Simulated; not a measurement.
## WO3: single-point calculation

WO3 (P4/nmm, 8 atoms in the cell), computed with DFT PBE, scalar-relativistic, plane waves, PAW, no spin polarisation.

The structure derives from an entry of the Crystallography Open Database. It belongs to a series of runs on one base structure; here: band edges and mean potential of the bulk. Figures and captions count atoms from 1; the log counts them from 0 in places.

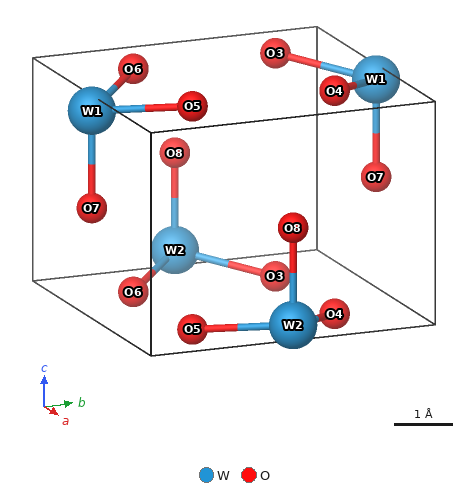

Figure 1. The input geometry (ball-and-stick view of the cell of the calculation, seen slightly off an axis; atoms are numbered from 1 in the order of the input). An atom can appear more than once, as a periodic image. Near neighbours in the periodic cell (some may lie outside the picture): W has 6 O at 1.75 to 2.26 Å; O has 2 W at 1.75 to 2.26 Å.

## Input file
```yaml
crystal:
  lattice:
    - [5.3429800228, 0.0, 0.0]
    - [0.0, 5.3429800228, 0.0]
    - [0.0, 0.0, 4.0145958818]
  atoms:
    - { symbol: W, position: [0.5, 0.0, 0.9313612227] }
    - { symbol: W, position: [0.0, 0.5, 0.0686387773] }
    - { symbol: O, position: [0.25, 0.75, 0.0] }
    - { symbol: O, position: [0.75, 0.75, 0.0] }
    - { symbol: O, position: [0.75, 0.25, 0.0] }
    - { symbol: O, position: [0.25, 0.25, 0.0] }
    - { symbol: O, position: [0.5, 0.0, 0.4950241913] }
    - { symbol: O, position: [0.0, 0.5, 0.5049758087] }
basis:
  ecutwfc: 420
kpoints:
  mp_grid: { grid: [6, 6, 8] }
  band_path: { path: [VBM, CBM], npoints: 2 }
hamiltonian:
  xc: pbe
scf:
  occupations: { method: gaussian, width: 0.02 }
output:
  forces: true
  stress: true
  eigenvalues: true
```

Machine: 4 threads of Arm Neoverse V2, 24 GiB of memory available, shared host.

Launch command:
```bash
dft run input.yaml --threads 4 --pin off --max-ram 9216MiB --backend cpu --events-out ev --progress --plain --runs-dir out
```

## Log
```
Engine: dft, aarch64-unknown-linux-gnu
Pseudopotentials: kind: paw
Pseudopotential: W, paw, valence charge 14, recommended cutoff 420 eV (normal), W.paw
Pseudopotential: O, paw, valence charge 6, recommended cutoff 420 eV (normal), O.paw
Functional definition: PBE
  parameter kappa = 0.804
  parameter beta = 0.06672455060314922
  exchange = pbe_x(kappa = kappa, mu = beta*pi^2/3)
  correlation = pbe_c(beta = beta)
Crystal: 8 atoms, lattice volume = 114.606 Å³
Basis set: ecut = 420 eV, 2189 PW (Γ), exchange–correlation on 72×72×54 points (8 copies of the dense FFT grid, shifted against one another)
Bands: 40, of which v1, the nominal top of the filled ones, is band 32 counted from 1 (31 counted from 0)
Symmetry: 16 space group operations
Space group: P4/nmm (ITA 129), of the structure as read, at distance tolerance 4.9e-5 Å
k-points: 50 of 288
Non-local potential: W, projectors of the file, l = 0: 3, l = 1: 2, l = 2: 2, l = 3: 1
Non-local potential: O, projectors of the file, l = 0: 2, l = 1: 2, l = 2: 1
PAW form: soft (Blöchl's): semilocal exchange-correlation on the pseudo side does not see the compensation charge
PAW one-centre angular grid: W, 590 points (default); XC on 64 Gauss nodes
PAW one-centre angular grid: O, 110 points (default); XC on 64 Gauss nodes
Initial density: superposition of atomic densities (neutral atoms: chi_scale 0, normalization atom), corrected by the library's trained network
Initial wavefunctions: pseudopotential atomic-orbital guess
Functional: x = pbe(κ = 0.804, μ = 0.2195149727645171), c = pbe(β = 0.06672455060314922)
SCF iter   1: F=—  HF=-24176.779564 eV  |F-HF|=—  |Δ(HF+E_count)|=         —  Δρ=2.85e-3  dr2=5.88e-3  ethr=1.77e-3  ⟨swp⟩=6.1  Hψ=8032  notcnv=0
preconditioner: auto → Resta (q_TF=auto, 2.476 Å⁻¹)  ε∞=5.5  [insulator: Δε(μ)=0.616 eV  Ē_g=11.267 eV  σ=0.020 eV  W_gap=1.00  n_scr=30 (ndim 8)  ℏωp=24.0 eV  f_vac=0.205  D(μ)=0.00/eV (n_scr^D=0)  ε∞_Penn≈5.5]
SCF iter   2: F=—  HF=-24176.779616 eV  |F-HF|=—  |Δ(HF+E_count)|=   5.20e-5  Δρ=1.67e-3  dr2=1.53e-3  ethr=9.18e-6  ⟨swp⟩=2.0  Hψ=4125  notcnv=0  defer=95
SCF iter   3: F=—  HF=-24176.779860 eV  |F-HF|=—  |Δ(HF+E_count)|=   2.43e-4  Δρ=7.34e-4  dr2=5.80e-4  ethr=2.38e-6  ⟨swp⟩=2.0  Hψ=3000  notcnv=0  defer=95
SCF iter   4: F=—  HF=-24176.779881 eV  |F-HF|=—  |Δ(HF+E_count)|=   2.19e-5  Δρ=1.51e-4  dr2=2.48e-5  ethr=9.06e-7  ⟨swp⟩=2.5  Hψ=3171  notcnv=0  defer=95
SCF iter   5: F=—  HF=-24176.779180 eV  |F-HF|=—  |Δ(HF+E_count)|=   7.01e-4  Δρ=9.40e-5  dr2=9.38e-6  ethr=3.87e-8  ⟨swp⟩=2.0  Hψ=3209  notcnv=0  defer=95
SCF iter   6: F=—  HF=-24176.779180 eV  |F-HF|=—  |Δ(HF+E_count)|=   1.84e-7  Δρ=3.66e-5  dr2=1.37e-6  ethr=1.47e-8  ⟨swp⟩=2.0  Hψ=3095  notcnv=0  defer=95
SCF iter   7: F=—  HF=-24176.779180 eV  |F-HF|=—  |Δ(HF+E_count)|=   2.27e-8  Δρ=9.10e-6  dr2=1.66e-7  ethr=2.14e-9  ⟨swp⟩=2.4  Hψ=2851  notcnv=0  defer=95
SCF iter   8: F=-24176.779180 eV  HF=-24176.779180 eV  |F-HF|=2.86e-9  |Δ(HF+E_count)|=   6.62e-8  Δρ=2.14e-6  dr2=8.05e-9  ethr=1.56e-10  ⟨swp⟩=9.0  Hψ=7325  notcnv=0
SCF 1 converged in 8 iterations: F = -24176.779180 eV  dr2 = 8.05e-9
  greatest PAW one-centre occupation: 1.000 electrons in one spin orbital (limit 2), on the W atom at site 1 (counted from 0), in its partial waves of l = 0
NSCF: frozen V_eff on 40 k-points
NSCF: frozen V_eff on 40 k-points
NSCF: frozen V_eff on 40 k-points
NSCF: frozen V_eff on 20 k-points
NSCF: frozen V_eff on 10 k-points
NSCF: frozen V_eff on 10 k-points
NSCF: frozen V_eff on 10 k-points
NSCF: frozen V_eff on 10 k-points
NSCF: frozen V_eff on 5 k-points
NSCF: frozen V_eff on 3 k-points
SCF converged after 8 iterations
Free energy (F): -24176.779180 eV
Harris-Foulkes:  -24176.779180 eV  (|F-HF|=2.86e-9)
Internal energy: -24176.779180 eV  (E = F + TS)
E sigma→0 (E₀):  -24176.779180 eV
Fermi energy:    6.040161 eV
--- Per-component energies (eV) ---
  E_band       = -726.538385
  E_kinetic    = 1936.898164
  E_local      = -5532.983378  (includes V_loc(G=0)·N_el)
  E_nonlocal   = 283.234143
  E_hartree    = 2039.765623
  E_xc         = -969.439126
  E_vxc        = -1032.415751  (∫ρ·V_xc dr)
  E_paw        = -18071.020337  (= ΣΔE_a)
  E_vpaw       = -460.813574  (= ΣTr[D̂ρ^β])
  E_aug_tail   = 0.014639  (compensation charges beyond the density's cutoff)
  E_ewald      = -3863.248908
  E_smearing   = -0.000000  (= −TS)
  E_closure    = -0.000000  (closes the sum)
  Σ components = -24176.779180   (vs F -24176.779180, Δ=0.00e0)
--- Forces (eV/Å), atoms counted from 1 ---
  atom   1  W      0.00000000     0.00000000    -0.00031947
  atom   2  W      0.00000000     0.00000000     0.00031947
  atom   3  O      0.00000000     0.00000000    -0.00000000
  atom   4  O      0.00000000     0.00000000     0.00000000
  atom   5  O      0.00000000    -0.00000000     0.00000000
  atom   6  O      0.00000000    -0.00000000     0.00000000
  atom   7  O      0.00000000     0.00000000     0.00044543
  atom   8  O      0.00000000     0.00000000    -0.00044543
  max |Σ_I F_I| component: 6.55e-29 eV/Å
--- Stress (GPa, compression-positive) ---
        0.000702       0.000000       0.000000
        0.000000       0.000702       0.000000
        0.000000       0.000000       0.005030
  P = ⅓ Tr σ = 0.0021 GPa (0.021 kbar)
--- Band table (eV; the first three rows and the last of 50) ---
  k-point 0: bands = ["-69.0514", "-69.0510", "-33.3901", "-33.3865", "-33.3222", "-33.3222", "-33.2559", "-33.2559", "-12.6618", "-11.8801", "-11.8770", "-11.7105", "-10.7691", "-10.7691", "-1.3111", "-1.0441", "0.2450", "1.6739", "1.6739", "2.4838", "2.8387", "2.8387", "2.9751", "2.9751", "3.0928", "4.1122", "4.1531", "4.1531", "4.5340", "4.6132", "4.6132", "5.7258", "6.3488", "7.4002", "7.4002", "10.3414", "10.6363", "10.6363", "10.9969", "11.0414"]
  k-point 1: bands = ["-69.0514", "-69.0509", "-33.3955", "-33.3917", "-33.3219", "-33.3219", "-33.2557", "-33.2557", "-12.6179", "-11.8782", "-11.7602", "-11.6365", "-10.7669", "-10.7669", "-1.3115", "-1.0438", "0.2551", "1.3695", "1.3695", "1.9268", "2.4932", "2.7905", "2.7905", "3.0500", "3.0500", "3.9385", "4.2971", "4.2971", "4.5053", "4.6123", "4.6123", "5.7259", "6.3502", "7.7303", "7.7303", "10.6868", "10.6868", "10.9955", "11.0299", "11.0414"]
  k-point 2: bands = ["-69.0513", "-69.0509", "-33.4082", "-33.4042", "-33.3212", "-33.3212", "-33.2552", "-33.2552", "-12.5307", "-11.8737", "-11.4635", "-11.4187", "-10.7618", "-10.7618", "-1.3111", "-1.0420", "0.2803", "0.7628", "0.8707", "0.8707", "1.1742", "2.6380", "2.6380", "2.9960", "2.9960", "3.7269", "4.4364", "4.5837", "4.5837", "4.7848", "4.7848", "5.7281", "6.3534", "8.4619", "8.4619", "10.8449", "10.8449", "10.9927", "11.0413", "12.1330"]
  k-point 49: bands = ["-69.0511", "-69.0511", "-33.4239", "-33.4239", "-33.3242", "-33.3242", "-33.2508", "-33.2508", "-12.1331", "-12.1331", "-11.0037", "-11.0037", "-10.7926", "-10.7926", "-1.1928", "-1.1928", "-0.5413", "-0.5413", "0.3249", "0.3249", "2.2450", "2.2450", "2.3719", "2.3719", "3.3117", "3.3117", "3.7755", "3.7755", "3.9658", "3.9658", "5.3373", "5.3373", "9.4516", "9.4516", "9.6889", "9.6889", "11.1799", "11.1799", "12.2833", "12.2833"]
```

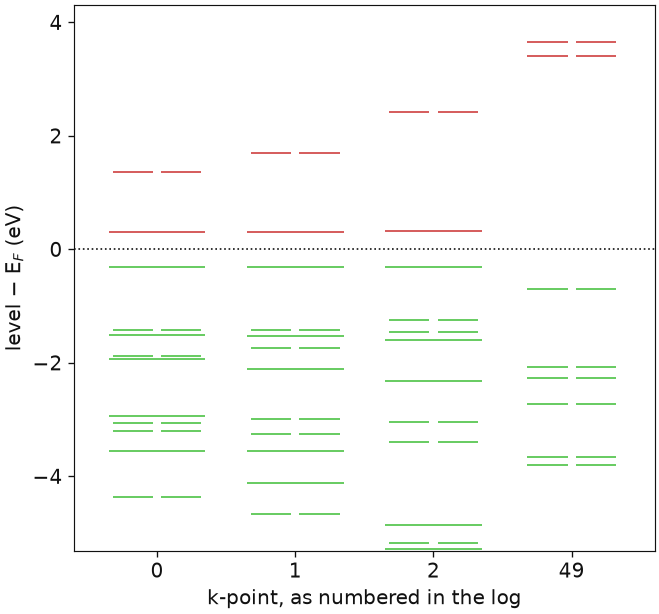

Figure 2. Kohn–Sham levels near the Fermi level (dotted) at the few k-points that the log prints; levels within 0.02 eV of each other stand side by side. Among these points the highest filled and lowest empty levels are 0.62 eV apart, which is the gap on the mesh.

## Summary

- outcome: converged
- space group (tolerance 0.01 Å): P4/nmm (129)
- electrons treated: 64
- free energy: −24176.7792 eV
- Fermi energy: 6.040 eV
- gap on the k-point mesh: 0.62 eV
- gap on the band path: 0.62 eV
- pressure: 0.00 GPa
- largest force (length of the vector): under 0.001 eV/Å
- wall time: 8.1 s (CPU time 31 s)
- peak memory: 0.5 GiB

## Remarks

Spin–orbit coupling is left out, which matters for W.
